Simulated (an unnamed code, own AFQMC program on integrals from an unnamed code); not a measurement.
# TiS (singlet): quantum Monte Carlo beside coupled cluster at distance Ti1–S2 = 6.942 Å, def2-SVP

How near does AFQMC come to the top of the ladder for TiS (singlet)?

Program: unnamed code, Gaussian basis, and an in-house AFQMC program on its integrals; all values are calculated. Level of theory: def2-SVP, frozen cores. These are calculated values, not measurements.

To be run: PBE0 (unrestricted); wB97M-V (unrestricted); CCSD(T) on RHF; Phaseless AFQMC, CISD trial on RHF; Phaseless AFQMC, single-determinant trial on RHF; UHF; CCSD(T) on UHF; Phaseless AFQMC, CISD trial on UHF.

31 further runs of the same task are left out: 1 for a known fault of the program, 22 that didn't finish, 8 set aside as unsound or not needed.

### Step 1. What is computed

The geometry derives from a PBE0/def2-TZVP stationary point (not a proven minimum). One bond is set to the value named and the two fragments are kept rigid.

2 atoms, charge 0, spin multiplicity 1.

Atoms are counted from 1 here; the program's logs count them from 0.

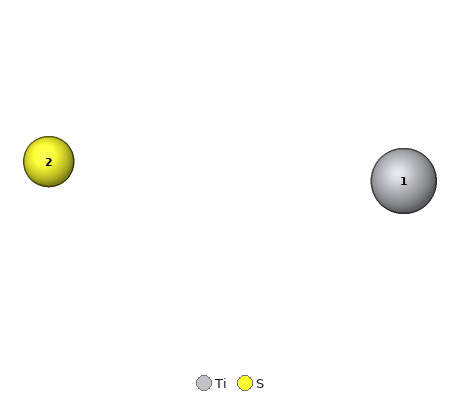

The geometry (titanium light grey, sulfur yellow); atoms are numbered from 1 in the order of the file.

### Step 2. PBE0 (unrestricted)

in.yaml

```yaml
crystal:
  periodic: [false, false, false]
  atoms:
    - {symbol: Ti, position_ang: [0.000000, 0.000000, 0.000000]}
    - {symbol: S, position_ang: [0.000000, 0.000000, 6.942000]}
basis:
  gaussian: {orbitals: def2-SVP}
magnetization: {spin_polarized: true, initial_magnetization: 0}
hamiltonian: {xc: {name: PBE0}}
output: {orbitals: {seedname: orbitals}}
```

Run with:

```console
> dft run in.yaml --threads 1 --pin off --events-out ev --progress --plain --max-ram 1382MiB
```

The log of the run, cut to the lines that bear on the results:

```text
Functional definition: PBE0
  name "PBE0"
  cite "Adamo & Barone, J. Chem. Phys. 110, 6158 (1999) doi:10.1063/1.478522"
  cite "Perdew, Burke & Ernzerhof, Phys. Rev. Lett. 77, 3865 (1996) doi:10.1103/PhysRevLett.77.3865"
  parent pbe
[...]
508 factors; integrals over basis functions are off by at most 2.2e-4 eV
[...]
mean field -33929.07987994 eV, -1246.8706876313 hartree, gradient 2.1e-6 eV, S^2 2.005701; 23 other end points of the search recorded, 0 dependent functions left out
reference -33929.07991248 eV, -1246.8706888271 hartree; 19, 19 occupied and 30, 30 virtual orbitals, 508 factors
Total energy: -33929.07991248 eV, -1246.8706888271 hartree
```

Run time: 4.2 min. Hardware: 1 thread of Intel Xeon Platinum 8175M at 2.50GHz (Skylake/Cascade Lake), shared host.

From the report: ⟨S²⟩ of the determinant 2.006 (pure singlet: 0.00). The determinant is far from a pure spin state, so its energy mixes those of several spin states (harmless only where they are near-degenerate, as at dissociation).

### Step 3. wB97M-V (unrestricted)

in.yaml: that of step 2 with these lines changed.

```diff
@@ -8,3 +8,3 @@
 magnetization: {spin_polarized: true, initial_magnetization: 0}
-hamiltonian: {xc: {name: PBE0}}
+hamiltonian: {xc: {name: wB97M-V}}
 output: {orbitals: {seedname: orbitals}}
```

The command is unchanged.

The log of the run:

```text
Functional definition: wB97M-V
  name "wB97M-V"
  cite "Mardirossian & Head-Gordon, J. Chem. Phys. 144, 214110 (2016) doi:10.1063/1.4952647"
  cite "Becke, J. Chem. Phys. 107, 8554 (1997) doi:10.1063/1.475007"
  cite "Vydrov & Van Voorhis, J. Chem. Phys. 133, 244103 (2010) doi:10.1063/1.3521275"
  # Of w^i u^j: cxij and so on, Table III.
  parameter omega = 0.3/bohr
  parameter cx = 0.15
  parameter cx01 = 1.007
  parameter cx10 = 0.259
  parameter css00 = 0.443
  parameter css04 = -1.437
  parameter css10 = -4.535
  parameter css20 = -3.390
  parameter css43 = 4.278
  parameter cos00 = 1.000
  parameter cos10 = 1.358
  parameter cos20 = 2.924
  parameter cos21 = -8.812
  parameter cos60 = -1.390
  parameter cos61 = 9.142
  parameter b = 6.0
  parameter c = 0.01
  gx(w, u) = 1 - cx + cx01*u + cx10*w
  gss(w, u) = css00 + css04*u^4 + css10*w + css20*w^2 + css43*w^4*u^3
  gos(w, u) = cos00 + cos10*w + (cos20 + cos21*u)*w^2 + (cos60 + cos61*u)*w^6
  exchange = spin_sum(e_x_unif_sr(omega)*gx(b97_w, b97_u_x)) + cx*exact_x_sr(omega) + exact_x_lr(omega)
  correlation = spin_sum(e_c_pw_mod_same_spin*gss(b97_w, b97_u_same))
      + integral(e_c_pw_mod_opposite_spin*gos(b97_w_opposite, b97_u_opposite)) + vv10(b, c)
508 factors; integrals over basis functions are off by at most 2.2e-4 eV
117 factors; integrals over basis functions are off by at most 3.5e-4 eV
mean field evaluation 1: about -33893.0577 eV, gradient 3.1e1 eV
mean field evaluation 2: about -33185.8276 eV, gradient 2.1e2 eV
mean field evaluation 4: about -33894.1347 eV, gradient 3.3e1 eV
mean field evaluation 8: about -33894.1356 eV, gradient 3.3e1 eV
mean field evaluation 16: about -33933.2778 eV, gradient 1.0e0 eV
mean field evaluation 32: about -33935.5244 eV, gradient 6.9e-5 eV
mean field evaluation 64: about -33935.5255 eV, gradient 2.2e-5 eV
Error: SIGTERM received: run cancelled behind 76 evaluations of the mean field
```

Wall time 5 min (1 thread of Intel Xeon Platinum 8175M at 2.50GHz (Skylake/Cascade Lake), shared host).

The run was cut at its time limit; it gives no energy for the table.

### Step 4. CCSD(T) on RHF

in.yaml

```yaml
crystal:
  periodic: [false, false, false]
  atoms:
    - {symbol: Ti, position_ang: [0.000000, 0.000000, 0.000000]}
    - {symbol: S, position_ang: [0.000000, 0.000000, 6.942000]}
basis:
  gaussian: {orbitals: def2-SVP}
magnetization: {spin_polarized: false}
correlation: {method: ccsd_t, electrons: outside_noble_gas, hamiltonian_folder: ham}
```

The command is unchanged.

The log of the run, cut to the lines that bear on the results:

```text
Functional definition: HF
  name "HF"
  cite "Fock, Z. Phys. 61, 126 (1930) doi:10.1007/BF01340294"
  parent pbe
[...]
508 factors; integrals over basis functions are off by at most 2.2e-4 eV
[...]
mean field -33891.28363200 eV, -1245.4817011389 hartree, gradient 2.6e-6 eV, S^2 0.000000; 32 other end points of the search recorded, 0 dependent functions left out; unrestricted orbitals would lower it
[...]
determinant -33891.28363200 eV, -1245.4817011389 hartree, with singles and doubles -33896.58337186 eV, -1245.6764629865 hartree
determinant -33891.28326724 eV, -1245.4816877342 hartree, with singles and doubles -33896.56445178 eV, -1245.6757676862 hartree
determinant -33891.28290854 eV, -1245.4816745521 hartree, with singles and doubles -33896.58317795 eV, -1245.6764558604 hartree
determinant -33891.28289119 eV, -1245.4816739145 hartree, with singles and doubles -33896.56391967 eV, -1245.6757481316 hartree
[...]
determinant -33891.24414157 eV, -1245.4802498925 hartree, with singles and doubles -33896.66725899 eV, -1245.6795457815 hartree
determinant -33891.24378961 eV, -1245.4802369580 hartree, with singles and doubles -33896.66647083 eV, -1245.6795168172 hartree
[...]
unrestricted determinant -33895.96477534 eV, -1245.6537299837 hartree, S^2 2.0141
14 core orbitals not correlated: weight in the atoms' cores, before any rotation towards them, 1.000 or more for the frozen orbitals, at most 0.000 for the correlated occupied ones
reference -33891.28363200 eV, -1245.4817011389 hartree; 5, 5 occupied and 30, 30 virtual orbitals, 508 factors
second order -3.58262593 eV of doubles, -0.00000000 eV of singles
cycle   1  -5.49936151 eV  change    3.5e-6 eV  update   9.3e-6
[...]
cycle  18  -5.49930804 eV  change    5.7e-6 eV  update   5.9e-6
perturbative correction -0.32623287 eV, -0.0119888367 hartree
WARN: the results are in doubt because among natural orbitals the method converges to other amplitudes
Total energy: -33897.10917291 eV, -1245.6957858185 hartree
In doubt: among natural orbitals the method converges to other amplitudes
```

Wall time 1.9 min (1 thread of Intel Xeon Platinum 8175M at 2.50GHz (Skylake/Cascade Lake), shared host).

From the report: correlation -5.8255 eV; T1 0.025; largest double amplitude 0.57. The program marks this result as in doubt; its last lines say why.

This run also writes the integrals to the folder ham.

### Step 5. Phaseless AFQMC, CISD trial on RHF

It reads the integrals that the CCSD(T) run on this determinant wrote.

Run with:

```console
> afqmc ham --method phaseless --trial cisd --walkers 60 --populations 1 --least-time 40 --time-step 0.005 --steps-per-block 50 --equilibration-blocks 40 --max-blocks 300 --target-error 0.00076 --factor-cut 1e-05 --seed 3973 --release-times 0.24,0.6,1.2,2,3,4.2 --release-step 0.04 --release-every 4 --taylor-order 6
```

The log of the run:

```text
orbitals 35  electrons 5 5  factors 245 of 508
reference energy -1245.48170114 Eh
CCSD correlation -0.20209659 Eh in 60 cycles, weight of the determinant in the CISD state 0.4820
energy of the start -1245.683798 Eh
 block  time / (1/Eh)  mean weight  energy / Eh
     1     0.250  0.9989  -1245.679636
     2     0.500  1.0014  -1245.678869
     3     0.750  1.0000  -1245.679325
     4     1.000  0.9976  -1245.679748
     5     1.250  0.9987  -1245.678470
     6     1.500  0.9990  -1245.678359
     7     1.750  1.0002  -1245.678990
     8     2.000  0.9981  -1245.680394
     9     2.250  1.0004  -1245.680992
    10     2.500  1.0011  -1245.680915
    17     4.250  1.0013  -1245.685688
    25     6.250  1.0019  -1245.668869
    33     8.250  1.0017  -1245.675868
    41    10.250  1.0015  -1245.690450
    49    12.250  0.9896  -1245.687138
    57    14.250  1.0016  -1245.690612
    65    16.250  1.0024  -1245.699915
    73    18.250  1.0026  -1245.685383
    81    20.250  0.9982  -1245.679531
    89    22.250  1.0022  -1245.694488
    97    24.250  1.0021  -1245.683288
   105    26.250  1.0039  -1245.696997
   113    28.250  1.0005  -1245.679411
   121    30.250  0.9993  -1245.712972
   129    32.250  0.9990  -1245.698308
   137    34.250  1.0027  -1245.689188
   145    36.250  1.0003  -1245.696655
   153    38.250  0.9864  -1245.708460
   161    40.250  0.9822  -1245.702503
   169    42.250  0.9979  -1245.684972
   177    44.250  0.9979  -1245.694583
   185    46.250  1.0018  -1245.659854
   193    48.250  1.0008  -1245.673981
   201    50.250  0.9899  -1245.682792
   209    52.250  0.9810  -1245.693252
   217    54.250  0.9997  -1245.673454
   225    56.250  0.9981  -1245.675613
   233    58.250  1.0012  -1245.684978
   241    60.250  1.0005  -1245.680510
   249    62.250  1.0012  -1245.707073
   257    64.250  0.9908  -1245.731614
   265    66.250  1.0007  -1245.685169
   273    68.250  0.9935  -1245.691946
   281    70.250  1.0021  -1245.708902
   289    72.250  0.9985  -1245.684469
   297    74.250  1.0007  -1245.693460
   305    76.250  1.0003  -1245.711867
   313    78.250  0.9975  -1245.713886
   321    80.250  0.9995  -1245.698712
   329    82.250  1.0008  -1245.714375
   337    84.250  0.9995  -1245.690136
blocks merged  error / Eh  count
     1  0.000769  300
     2  0.000926  150
     4  0.001008  75
     8  0.001150  37
    16  0.001327  18
    32  0.001711  9
released: time / (1/Eh)  energy / Eh  error  mean overlap
  0.24  -1245.691920  0.001956  1.0043
  0.60  -1245.692929  0.002638  0.9945
  1.20  -1245.682057  0.006258  0.9991
  2.00  -1245.690245  0.007047  0.9605
  3.00  -1245.686240  0.014177  1.0675
  4.20  -1245.730842  0.062241  0.9489
energy -1245.691906 +/- 0.001327 Eh
```

Hardware: 1 thread of Intel Xeon Platinum 8175M at 2.50GHz (Skylake/Cascade Lake), shared host.

Energy -33897.0036 ± 0.0361 eV. Caveats: constraint bias not in the error; error above the target; other amplitudes. The error still grows with block length (0.0313 to 0.0466 eV), so the bar may be too small.

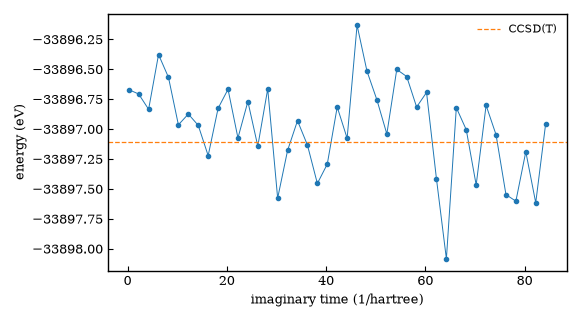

Block energies along the walk.

(Part 1 of 2 ends here.)
